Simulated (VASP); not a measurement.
# Density of states of NiPt, spin by spin

NiPt in the tetragonal space group P4/mmm, a = 2.680 Å and c = 3.459 Å. Computed with LDA in VASP (12 × 12 × 10 k-points). Zero is the Fermi level. The minority spin is drawn to the left.

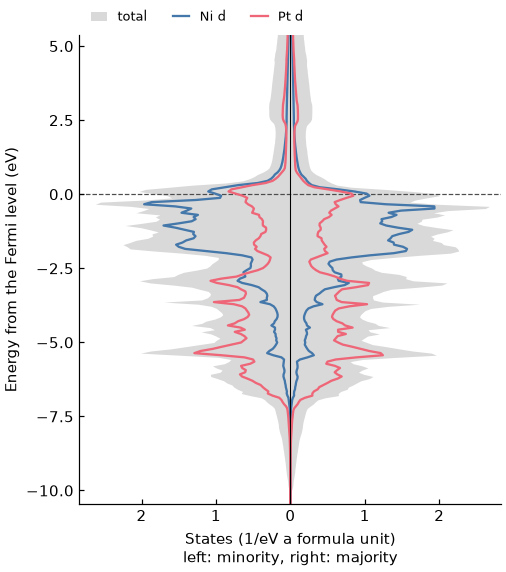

The majority spin holds 0.27 more electrons a formula unit than the minority spin, so the spin moment is 0.27 μB. At the Fermi level the majority spin has 2.0 and the minority spin 1.8 states per eV and formula unit. Centres of the Ni d states: −1.6 eV for the majority spin and −1.4 eV for the minority spin, so exchange splits them by 0.2 eV. LDA tends to exaggerate the moments of weak itinerant magnets. Of the few simple magnetic orders tried, parallel moments have the lowest energy. That alone doesn't make NiPt a ferromagnet, since spirals and orders with longer periods weren't among them. The curves by orbital count only what lies inside spheres round the atoms. Spin–orbit coupling is left out; with Pt in the crystal it would split and shift some of these bands. The structure is taken as given: this run doesn't tell whether it is the form that the compound takes at room conditions.

Measured cost: 82 s on 4 MPI ranks of AMD EPYC 7R43 (Zen 3), shared host (VASP, SCF and DOS, LDA, spin-polarised, NiPt, 2 atoms, k-mesh 12×12×10, cutoff 400 eV).
